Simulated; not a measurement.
# How the atoms sit in Na₂Cu₂TeO₆

Na₂Cu₂TeO₆ (space group C2/m, No. 12); a = 5.719 Å, b = 8.555 Å, c = 5.855 Å and β = 114.9°. This is the relaxed structure, by LDA.

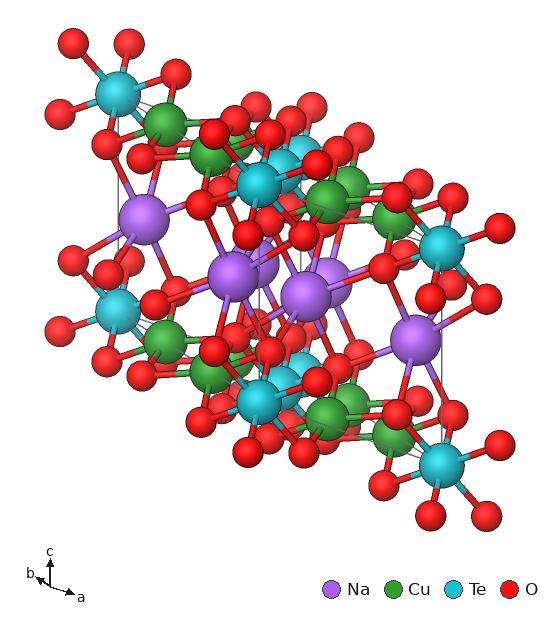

Atoms beyond the cell are drawn where they complete the neighbours of those inside.

**How many O atoms surround each Na, and how far away?** Six O, four at 2.25–2.33 Å and two at 2.46 Å.

**How many O atoms surround each Cu, and how far away?** Four O, 1.94–1.96 Å away.

**By how many O atoms is Te surrounded, and in which shape?** Six O, at the corners of an octahedron, 1.91–2.00 Å away.

The run (cell relaxation, LDA, Na2Cu2TeO6, 11 atoms, k-mesh 8×8×6, cutoff 420 eV) took 1.7 min on 8 threads of Arm Neoverse V1, shared host.
